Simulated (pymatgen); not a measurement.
# X-ray and neutron powder patterns of InBiO₃

InBiO₃ in the orthorhombic space group Pnma; a = 5.955 Å, b = 8.386 Å and c = 5.602 Å. The two patterns below are simulations from the same structure, for Cu Kα radiation (1.5418 Å) and neutrons of 1.909 Å (without magnetic scattering). The axis Q = 4π sin θ/λ doesn’t depend on the wavelength, so lines of the same planes stand at the same place.

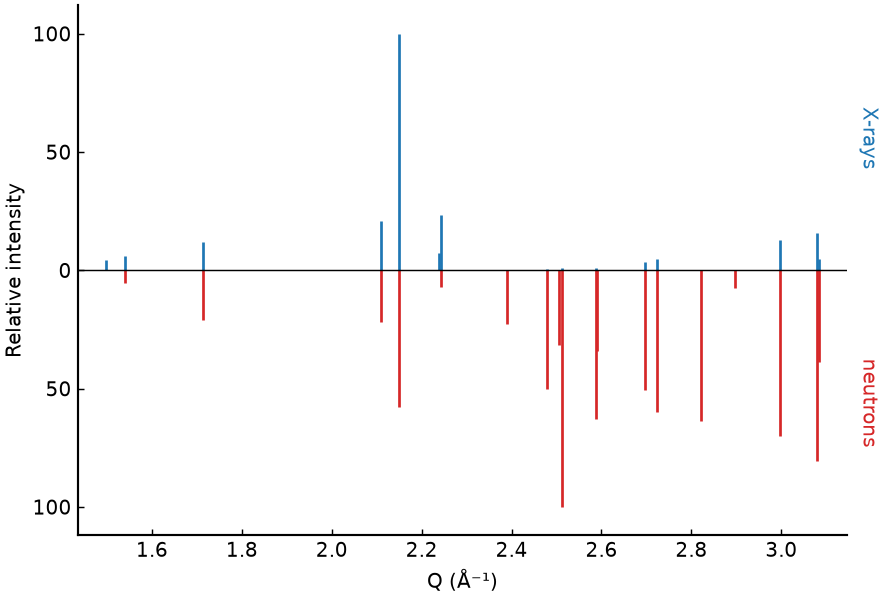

In the range that both cover, (121) (d = 2.924 Å) is the strongest line with X-rays and (031) (d = 2.501 Å) with neutrons. (031) goes from 1 % with X-rays to 100 % with neutrons. (121) goes from 100 % with X-rays to 58 % with neutrons. X-rays scatter from electrons, so Bi with 83 of them outweighs O with 8, and the atoms' scattering falls off towards high Q. Neutrons scatter from nuclei, without such a fall-off, and with scattering lengths that have nothing to do with the number of electrons: 8.5 fm for Bi, 4.1 fm for In and 5.8 fm for O. The X-ray pattern was computed with B factors of 0.8 to 1.3 Å², the neutron pattern with the atoms at rest. Both patterns are scaled to their strongest line in the range shown; lines under about 2 % are missing.

Wall times of the underlying runs (pymatgen, InBiO3), all on 1 thread of Arm Neoverse V2, shared host:

| run | wall time |
| --- | --- |
| X-ray powder pattern | 1.2 s |
| neutron powder pattern | 1.2 s |
